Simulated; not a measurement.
# GaLi− (doublet): PBE, r2SCAN, PBE0, B3LYP, r2SCANh, wB97M-V, B2PLYP over vertical spin and charge gaps, aug-cc-pVDZ, part 2 of 3

Gaussian basis; aug-cc-pVDZ, all electrons in the functionals, frozen cores in the correlation of double hybrids and RPA. Earlier steps stand in the parts before.

**12. PBE0, charge 0, singlet**

The input, in.yaml:

```yaml
crystal:
  periodic: [false, false, false]
  atoms:
    - {symbol: Ga, position_ang: [0.000000, 0.000000, 0.000000]}
    - {symbol: Li, position_ang: [0.000000, 0.000000, 2.808800]}
basis:
  gaussian: {orbitals: aug-cc-pVDZ}
magnetization: {spin_polarized: true, initial_magnetization: 0}
hamiltonian: {xc: {name: PBE0}}
output: {forces: true, orbitals: {seedname: orbitals}}
```

The run is started by

```bash
dft run in.yaml --threads 1 --pin off --events-out ev --progress --plain --max-ram 2393MiB
```

The log of the run (excerpt; [...] marks lines left out):

```text
Functional definition: PBE0
  name "PBE0"
  cite "Adamo & Barone, J. Chem. Phys. 110, 6158 (1999) doi:10.1063/1.478522"
  cite "Perdew, Burke & Ernzerhof, Phys. Rev. Lett. 77, 3865 (1996) doi:10.1103/PhysRevLett.77.3865"
  parent pbe
[...]
609 factors; integrals over basis functions are off by at most 4.9e-4 eV
[...]
mean field -52573.01001781 eV, -1932.0224828886 hartree, gradient 1.8e-5 eV, S^2 0.532424; 9 other end points of the search recorded, 0 dependent functions left out
[...]
reference -52573.01005512 eV, -1932.0224842597 hartree; 17, 17 occupied and 42, 42 virtual orbitals, 609 factors
Total energy: -52573.01005512 eV, -1932.0224842597 hartree
Atom 0 at     0.000000     0.000000     0.000000 Å, force    -0.000000     0.000000     0.038698 eV/Å
Atom 1 at     0.000000     0.000000     2.808800 Å, force     0.000000    -0.000000    -0.038698 eV/Å
Dipole moment:     0.000000    -0.000000     0.620733 e Å
```

Wall time 13 s (1 thread of Arm Neoverse V2, shared host).

From the report: ⟨S²⟩ of the determinant 0.532 (pure singlet: 0.00). The determinant is far from a pure spin state, so its energy mixes those of several spin states (harmless only where they are near-degenerate, as at dissociation).

From charge -1, doublet: +0.704 eV.

Orbitals, density, ELF and potential are computed afterwards from the orbital file.

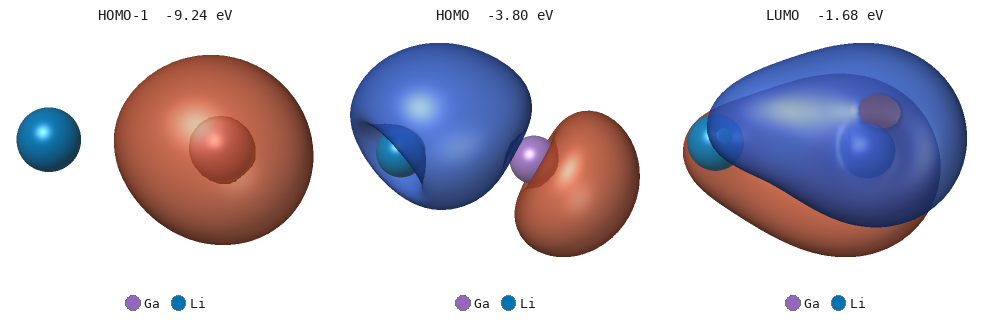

PBE0/aug-cc-pVDZ orbitals (alpha spin) near the gap, drawn at the value that encloses 70 % of each; the two colours are the two signs. The LUMO is diffuse and is cut off by the edge of the grid.

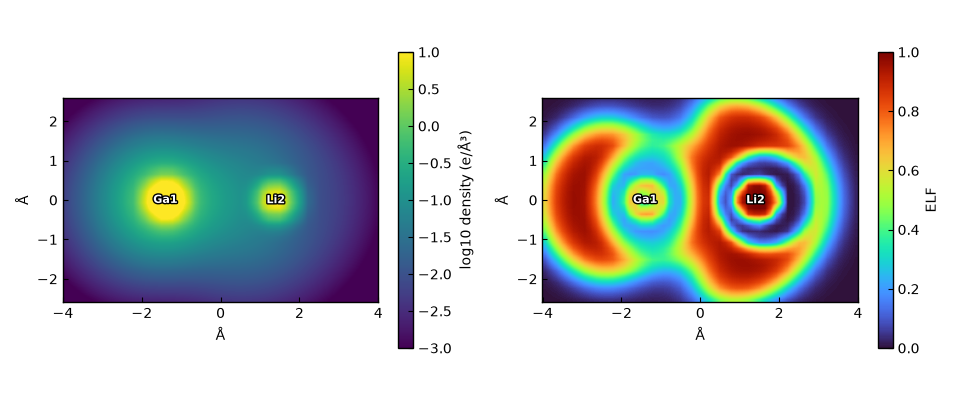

Density (left) and ELF (right) in a plane through or near 2 of the atoms.

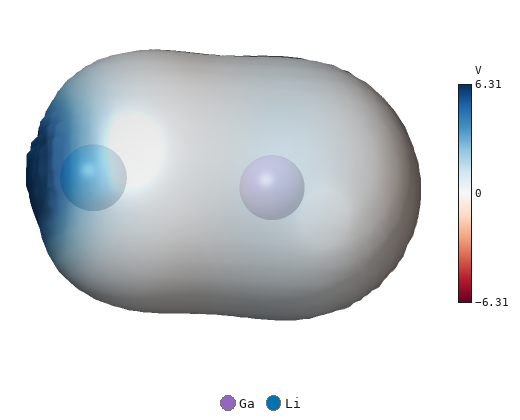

Electrostatic potential on the surface of density 0.002 e/bohr³; red is low, blue high. It runs from -0.98 V near Ga1 to 6.31 V near Li2.

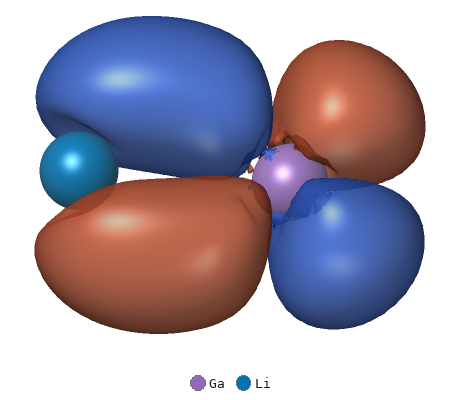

Spin density at ±0.01 e/Å³ (alpha excess blue, beta excess red).

**13. PBE0, charge 0, triplet**

The input, in.yaml:

```yaml
crystal:
  periodic: [false, false, false]
  atoms:
    - {symbol: Ga, position_ang: [0.000000, 0.000000, 0.000000]}
    - {symbol: Li, position_ang: [0.000000, 0.000000, 2.808800]}
basis:
  gaussian: {orbitals: aug-cc-pVDZ}
magnetization: {spin_polarized: true, initial_magnetization: 2}
hamiltonian: {xc: {name: PBE0}}
output: {orbitals: {seedname: orbitals}}
```

The command is unchanged.

The log of the run (excerpt; [...] marks lines left out):

```text
Functional definition: PBE0
  name "PBE0"
  cite "Adamo & Barone, J. Chem. Phys. 110, 6158 (1999) doi:10.1063/1.478522"
  cite "Perdew, Burke & Ernzerhof, Phys. Rev. Lett. 77, 3865 (1996) doi:10.1103/PhysRevLett.77.3865"
  parent pbe
[...]
609 factors; integrals over basis functions are off by at most 4.9e-4 eV
[...]
mean field -52572.84545381 eV, -1932.0164352730 hartree, gradient 1.8e-5 eV, S^2 2.004069; 9 other end points of the search recorded, 0 dependent functions left out
reference -52572.84549594 eV, -1932.0164368214 hartree; 18, 16 occupied and 41, 43 virtual orbitals, 609 factors
Total energy: -52572.84549594 eV, -1932.0164368214 hartree
```

Run time: 7 s. Hardware: 1 thread of Arm Neoverse V2, shared host.

From the report: ⟨S²⟩ of the determinant 2.004 (pure triplet: 2.00).

From charge -1, doublet: +0.868 eV.

**14. B3LYP, charge -1, doublet**

The input, in.yaml:

```yaml
crystal:
  periodic: [false, false, false]
  atoms:
    - {symbol: Ga, position_ang: [0.000000, 0.000000, 0.000000]}
    - {symbol: Li, position_ang: [0.000000, 0.000000, 2.808800]}
basis:
  gaussian: {orbitals: aug-cc-pVDZ}
total_charge: -1
magnetization: {spin_polarized: true, initial_magnetization: 1}
hamiltonian: {xc: {name: B3LYP}}
```

The command is unchanged.

The log of the run (excerpt; [...] marks lines left out):

```text
Functional definition: B3LYP
  name "B3LYP"
  cite "Stephens, Devlin, Chabalowski & Frisch, J. Phys. Chem. 98, 11623 (1994) doi:10.1021/j100096a001"
  cite "Becke, Phys. Rev. A 38, 3098 (1988) doi:10.1103/PhysRevA.38.3098"
  cite "Lee, Yang & Parr, Phys. Rev. B 37, 785 (1988) doi:10.1103/PhysRevB.37.785"
  cite "Vosko, Wilk & Nusair, Can. J. Phys. 58, 1200 (1980) doi:10.1139/p80-159"
[...]
609 factors; integrals over basis functions are off by at most 4.9e-4 eV
[...]
mean field -52582.74791190 eV, -1932.3803438955 hartree, gradient 1.3e-5 eV, S^2 1.162156; 8 other end points of the search recorded, 0 dependent functions left out
reference -52582.74809027 eV, -1932.3803504505 hartree; 18, 17 occupied and 41, 42 virtual orbitals, 609 factors
Total energy: -52582.74809027 eV, -1932.3803504505 hartree
```

Wall time 36 s (1 thread of Arm Neoverse V2, shared host).

From the report: ⟨S²⟩ of the determinant 1.162 (pure doublet: 0.75).

**15. B3LYP, charge -1, quartet**

in.yaml, as its differences from that of step 14:

```diff
@@ -8,3 +8,3 @@
 total_charge: -1
-magnetization: {spin_polarized: true, initial_magnetization: 1}
+magnetization: {spin_polarized: true, initial_magnetization: 3}
 hamiltonian: {xc: {name: B3LYP}}
```

Launched as before.

The log of the run (excerpt; [...] marks lines left out):

```text
Functional definition: B3LYP
  name "B3LYP"
  cite "Stephens, Devlin, Chabalowski & Frisch, J. Phys. Chem. 98, 11623 (1994) doi:10.1021/j100096a001"
  cite "Becke, Phys. Rev. A 38, 3098 (1988) doi:10.1103/PhysRevA.38.3098"
  cite "Lee, Yang & Parr, Phys. Rev. B 37, 785 (1988) doi:10.1103/PhysRevB.37.785"
  cite "Vosko, Wilk & Nusair, Can. J. Phys. 58, 1200 (1980) doi:10.1139/p80-159"
[...]
609 factors; integrals over basis functions are off by at most 4.9e-4 eV
[...]
mean field -52582.44897857 eV, -1932.3693582984 hartree, gradient 5.8e-6 eV, S^2 3.751468; 18 other end points of the search recorded, 0 dependent functions left out
reference -52582.44915928 eV, -1932.3693649393 hartree; 19, 16 occupied and 40, 43 virtual orbitals, 609 factors
Total energy: -52582.44915928 eV, -1932.3693649393 hartree
```

Run time: 29 s. Hardware: 1 thread of Arm Neoverse V2, shared host.

From the report: ⟨S²⟩ of the determinant 3.751 (pure quartet: 3.75).

From charge -1, doublet: +0.299 eV.

**16. B3LYP, charge 0, singlet**

in.yaml, as its differences from that of step 15:

```diff
@@ -7,4 +7,3 @@
   gaussian: {orbitals: aug-cc-pVDZ}
-total_charge: -1
-magnetization: {spin_polarized: true, initial_magnetization: 3}
+magnetization: {spin_polarized: true, initial_magnetization: 0}
 hamiltonian: {xc: {name: B3LYP}}
```

Launched as before.

The log of the run (excerpt; [...] marks lines left out):

```text
Functional definition: B3LYP
  name "B3LYP"
  cite "Stephens, Devlin, Chabalowski & Frisch, J. Phys. Chem. 98, 11623 (1994) doi:10.1021/j100096a001"
  cite "Becke, Phys. Rev. A 38, 3098 (1988) doi:10.1103/PhysRevA.38.3098"
  cite "Lee, Yang & Parr, Phys. Rev. B 37, 785 (1988) doi:10.1103/PhysRevB.37.785"
  cite "Vosko, Wilk & Nusair, Can. J. Phys. 58, 1200 (1980) doi:10.1139/p80-159"
[...]
609 factors; integrals over basis functions are off by at most 4.9e-4 eV
[...]
mean field -52582.12178471 eV, -1932.3573341457 hartree, gradient 2.1e-5 eV, S^2 0.333075; 13 other end points of the search recorded, 0 dependent functions left out
reference -52582.12199136 eV, -1932.3573417400 hartree; 17, 17 occupied and 42, 42 virtual orbitals, 609 factors
Total energy: -52582.12199136 eV, -1932.3573417400 hartree
```

It took 22 s on 1 thread of Arm Neoverse V2, shared host.

From the report: ⟨S²⟩ of the determinant 0.333 (pure singlet: 0.00).

From charge -1, doublet: +0.626 eV.

**17. B3LYP, charge 0, triplet**

in.yaml, as its differences from that of step 16:

```diff
@@ -7,3 +7,3 @@
   gaussian: {orbitals: aug-cc-pVDZ}
-magnetization: {spin_polarized: true, initial_magnetization: 0}
+magnetization: {spin_polarized: true, initial_magnetization: 2}
 hamiltonian: {xc: {name: B3LYP}}
```

Same command.

The log of the run (excerpt; [...] marks lines left out):

```text
Functional definition: B3LYP
  name "B3LYP"
  cite "Stephens, Devlin, Chabalowski & Frisch, J. Phys. Chem. 98, 11623 (1994) doi:10.1021/j100096a001"
  cite "Becke, Phys. Rev. A 38, 3098 (1988) doi:10.1103/PhysRevA.38.3098"
  cite "Lee, Yang & Parr, Phys. Rev. B 37, 785 (1988) doi:10.1103/PhysRevB.37.785"
  cite "Vosko, Wilk & Nusair, Can. J. Phys. 58, 1200 (1980) doi:10.1139/p80-159"
[...]
609 factors; integrals over basis functions are off by at most 4.9e-4 eV
[...]
mean field -52581.84232577 eV, -1932.3470642193 hartree, gradient 1.5e-5 eV, S^2 2.002372; 9 other end points of the search recorded, 0 dependent functions left out
reference -52581.84252706 eV, -1932.3470716165 hartree; 18, 16 occupied and 41, 43 virtual orbitals, 609 factors
Total energy: -52581.84252706 eV, -1932.3470716165 hartree
```

It took 8 s on 1 thread of Arm Neoverse V2, shared host.

From the report: ⟨S²⟩ of the determinant 2.002 (pure triplet: 2.00).

From charge -1, doublet: +0.906 eV.

**18. r2SCANh, charge -1, doublet**

in.yaml, as its differences from that of step 17:

```diff
@@ -7,3 +7,4 @@
   gaussian: {orbitals: aug-cc-pVDZ}
-magnetization: {spin_polarized: true, initial_magnetization: 2}
-hamiltonian: {xc: {name: B3LYP}}
+total_charge: -1
+magnetization: {spin_polarized: true, initial_magnetization: 1}
+hamiltonian: {xc: {name: r2SCANh}}
```

The command is unchanged.

The log of the run (excerpt; [...] marks lines left out):

```text
Functional definition: r2SCANh
  name "r2SCANh"
  cite "Bursch, Neugebauer, Ehlert & Grimme, J. Chem. Phys. 156, 134105 (2022) doi:10.1063/5.0086040"
  cite "Furness, Kaplan, Ning, Perdew & Sun, J. Phys. Chem. Lett. 11, 8208 (2020) doi:10.1021/acs.jpclett.0c02405"
  cite "Furness, Kaplan, Ning, Perdew & Sun, J. Phys. Chem. Lett. 11, 9248 (2020) doi:10.1021/acs.jpclett.0c03077"
  parent r2scan
[...]
609 factors; integrals over basis functions are off by at most 4.9e-4 eV
[...]
mean field -52580.26790472 eV, -1932.2892053130 hartree, gradient 4.3e-6 eV, S^2 1.410171; 19 other end points of the search recorded, 0 dependent functions left out
reference -52580.26811081 eV, -1932.2892128866 hartree; 18, 17 occupied and 41, 42 virtual orbitals, 609 factors
Total energy: -52580.26811081 eV, -1932.2892128866 hartree
```

Wall time 95 s (1 thread of Arm Neoverse V2, shared host).

From the report: ⟨S²⟩ of the determinant 1.410 (pure doublet: 0.75). The determinant is far from a pure spin state, so its energy mixes those of several spin states (harmless only where they are near-degenerate, as at dissociation).

**19. r2SCANh, charge 0, triplet**

in.yaml, as its differences from that of step 18:

```diff
@@ -7,4 +7,3 @@
   gaussian: {orbitals: aug-cc-pVDZ}
-total_charge: -1
-magnetization: {spin_polarized: true, initial_magnetization: 1}
+magnetization: {spin_polarized: true, initial_magnetization: 2}
 hamiltonian: {xc: {name: r2SCANh}}
```

Same command.

The log of the run (excerpt; [...] marks lines left out):

```text
Functional definition: r2SCANh
  name "r2SCANh"
  cite "Bursch, Neugebauer, Ehlert & Grimme, J. Chem. Phys. 156, 134105 (2022) doi:10.1063/5.0086040"
  cite "Furness, Kaplan, Ning, Perdew & Sun, J. Phys. Chem. Lett. 11, 8208 (2020) doi:10.1021/acs.jpclett.0c02405"
  cite "Furness, Kaplan, Ning, Perdew & Sun, J. Phys. Chem. Lett. 11, 9248 (2020) doi:10.1021/acs.jpclett.0c03077"
  parent r2scan
[...]
609 factors; integrals over basis functions are off by at most 4.9e-4 eV
[...]
mean field -52579.43825738 eV, -1932.2587163356 hartree, gradient 2.6e-5 eV, S^2 2.007775; 7 other end points of the search recorded, 0 dependent functions left out
reference -52579.43829353 eV, -1932.2587176639 hartree; 18, 16 occupied and 41, 43 virtual orbitals, 609 factors
Total energy: -52579.43829353 eV, -1932.2587176639 hartree
```

Wall time 15 s (1 thread of Arm Neoverse V2, shared host).

From the report: ⟨S²⟩ of the determinant 2.008 (pure triplet: 2.00).

From charge -1, doublet: +0.830 eV.

**20. wB97M-V, charge -1, doublet**

The input, in.yaml:

```yaml
crystal:
  periodic: [false, false, false]
  atoms:
    - {symbol: Ga, position_ang: [0.000000, 0.000000, 0.000000]}
    - {symbol: Li, position_ang: [0.000000, 0.000000, 2.808800]}
basis:
  gaussian: {orbitals: aug-cc-pVDZ}
total_charge: -1
magnetization: {spin_polarized: true, initial_magnetization: 1}
hamiltonian: {xc: {name: wB97M-V}}
output: {orbitals: {seedname: orbitals}}
```

Same command.

The log of the run (excerpt; [...] marks lines left out):

```text
Functional definition: wB97M-V
  name "wB97M-V"
  cite "Mardirossian & Head-Gordon, J. Chem. Phys. 144, 214110 (2016) doi:10.1063/1.4952647"
  cite "Becke, J. Chem. Phys. 107, 8554 (1997) doi:10.1063/1.475007"
  cite "Vydrov & Van Voorhis, J. Chem. Phys. 133, 244103 (2010) doi:10.1063/1.3521275"
  # Of w^i u^j: cxij and so on, Table III.
[...]
  gx(w, u) = 1 - cx + cx01*u + cx10*w
[...]
609 factors; integrals over basis functions are off by at most 4.9e-4 eV
234 factors; integrals over basis functions are off by at most 6.1e-5 eV
[...]
mean field -52577.80813734 eV, -1932.1988105289 hartree, gradient 1.5e-5 eV, S^2 1.154834; 9 other end points of the search recorded, 0 dependent functions left out
reference -52577.80803714 eV, -1932.1988068464 hartree; 18, 17 occupied and 41, 42 virtual orbitals, 609 factors
Total energy: -52577.80803714 eV, -1932.1988068464 hartree
```

Run time: 78 s. Hardware: 1 thread of Arm Neoverse V2, shared host; peak memory 0.27 GiB.

From the report: ⟨S²⟩ of the determinant 1.155 (pure doublet: 0.75).

**21. wB97M-V, charge -1, quartet**

in.yaml, as its differences from that of step 20:

```diff
@@ -8,3 +8,3 @@
 total_charge: -1
-magnetization: {spin_polarized: true, initial_magnetization: 1}
+magnetization: {spin_polarized: true, initial_magnetization: 3}
 hamiltonian: {xc: {name: wB97M-V}}
```

Same command.

The log of the run (excerpt; [...] marks lines left out):

```text
Functional definition: wB97M-V
  name "wB97M-V"
  cite "Mardirossian & Head-Gordon, J. Chem. Phys. 144, 214110 (2016) doi:10.1063/1.4952647"
  cite "Becke, J. Chem. Phys. 107, 8554 (1997) doi:10.1063/1.475007"
  cite "Vydrov & Van Voorhis, J. Chem. Phys. 133, 244103 (2010) doi:10.1063/1.3521275"
  # Of w^i u^j: cxij and so on, Table III.
[...]
  gx(w, u) = 1 - cx + cx01*u + cx10*w
[...]
609 factors; integrals over basis functions are off by at most 4.9e-4 eV
234 factors; integrals over basis functions are off by at most 6.1e-5 eV
[...]
mean field -52577.56657066 eV, -1932.1899331171 hartree, gradient 5.9e-6 eV, S^2 3.756140; 3 other end points of the search recorded, 0 dependent functions left out
reference -52577.56656111 eV, -1932.1899327663 hartree; 19, 16 occupied and 40, 43 virtual orbitals, 609 factors
Total energy: -52577.56656111 eV, -1932.1899327663 hartree
```

Run time: 28 s. Hardware: 1 thread of Arm Neoverse V2, shared host; peak memory 0.28 GiB.

From the report: ⟨S²⟩ of the determinant 3.756 (pure quartet: 3.75).

From charge -1, doublet: +0.241 eV.

**22. wB97M-V, charge 0, singlet**

The input, in.yaml:

```yaml
crystal:
  periodic: [false, false, false]
  atoms:
    - {symbol: Ga, position_ang: [0.000000, 0.000000, 0.000000]}
    - {symbol: Li, position_ang: [0.000000, 0.000000, 2.808800]}
basis:
  gaussian: {orbitals: aug-cc-pVDZ}
magnetization: {spin_polarized: true, initial_magnetization: 0}
hamiltonian: {xc: {name: wB97M-V}}
output: {forces: true, orbitals: {seedname: orbitals}}
```

The command is unchanged.

The log of the run (excerpt; [...] marks lines left out):

```text
Functional definition: wB97M-V
  name "wB97M-V"
  cite "Mardirossian & Head-Gordon, J. Chem. Phys. 144, 214110 (2016) doi:10.1063/1.4952647"
  cite "Becke, J. Chem. Phys. 107, 8554 (1997) doi:10.1063/1.475007"
  cite "Vydrov & Van Voorhis, J. Chem. Phys. 133, 244103 (2010) doi:10.1063/1.3521275"
  # Of w^i u^j: cxij and so on, Table III.
[...]
  gx(w, u) = 1 - cx + cx01*u + cx10*w
[...]
reference -52577.38965555 eV, -1932.1834316066 hartree; 17, 17 occupied and 42, 42 virtual orbitals, 609 factors
Total energy: -52577.38965555 eV, -1932.1834316066 hartree
Atom 0 at     0.000000     0.000000     0.000000 Å, force    -0.000000     0.000000     0.050417 eV/Å
Atom 1 at     0.000000     0.000000     2.808800 Å, force     0.000000     0.000000    -0.050417 eV/Å
Dipole moment:     0.000000     0.000000     0.637382 e Å
```

Run time: 24 s. Hardware: 1 thread of Arm Neoverse V2, shared host; peak memory 0.28 GiB.

From the report: ⟨S²⟩ of the determinant 0.000 (pure singlet: 0.00).

From charge -1, doublet: +0.418 eV.

(Continued in part 3 of 3.)
